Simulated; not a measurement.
# CdS (F-43m): least direct gap against volume

The cell of CdS (F-43m) is scaled evenly and the response computed anew at each volume, on one mesh.

Cell: a, b, c = 4.125, 4.125, 4.125 Å (primitive vectors), 2 atoms.

Method: PBE, independent particles, k-mesh 8×8×8 with interpolation inside its cells, Gaussian parameter 0.1 eV.

Launch of the response step: `dft run input.yaml --threads 4 --pin off --max-ram 8192MiB --backend cpu --events-out ev --progress --plain --runs-dir out`. The series took 2.7 min in all, on 4 threads of AMD EPYC (Zen 3), on a shared host.

```tsv
V/V₀	V (Å³, primitive cell)	least direct gap (eV)
0.94	46.64	1.2738
0.96	47.63	1.2309
0.98	48.62	1.1880
1.00	49.62	1.1451
1.02	50.61	1.1024
1.04	51.60	1.0600
1.06	52.59	?
```

For small changes the quantity should be close to linear in ln V.

Working, on the rows shown:

| x = ln(V/V₀) | y = least direct gap |
| --- | --- |
| -0.0618754 | 1.2738 |
| -0.040822 | 1.2309 |
| -0.0202027 | 1.188 |
| 0 | 1.1451 |
| 0.0198026 | 1.1024 |
| 0.0392207 | 1.06 |

Means: x̄ = -0.010646, ȳ = 1.1667. Σ(x − x̄)(y − ȳ) = -0.01514, Σ(x − x̄)² = 0.007154. Slope = -0.01514 / 0.007154 = -2.116; intercept = ȳ − slope · x̄ = 1.1442. The line misses the rows shown by at most 0.0013 eV.

Fill in the last column of the withheld row.

At x = 0.058269 the line gives y = 1.0209 eV. The run gave 1.0178 eV, so the extrapolation is off by 0.0031 eV, 1.2 % of the range in the table.

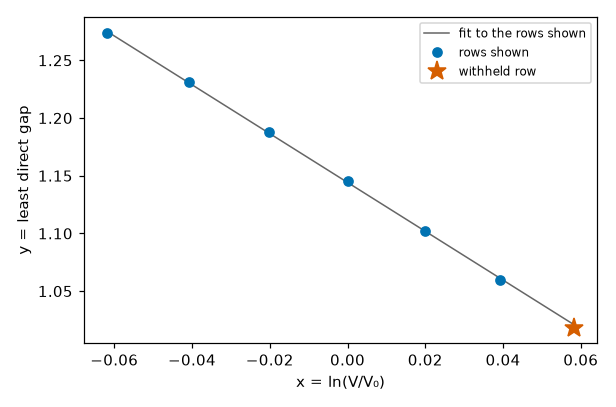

Between the rows on either side of x = 0 the slope is (1.1024 − 1.188) / (0.019803 − (-0.020203)) = -2.14. That is a volume deformation potential of -2.1 eV: the least direct gap on this mesh widens by 21 meV for each per cent of compression. PBE gaps are as a rule too small. Spin-orbit coupling is left out.

[Logs are printed without paths, hosts, clocks, repeated set-up lines and the standing remarks that a program may print on its own settings, such as how far it seeks lower states.]
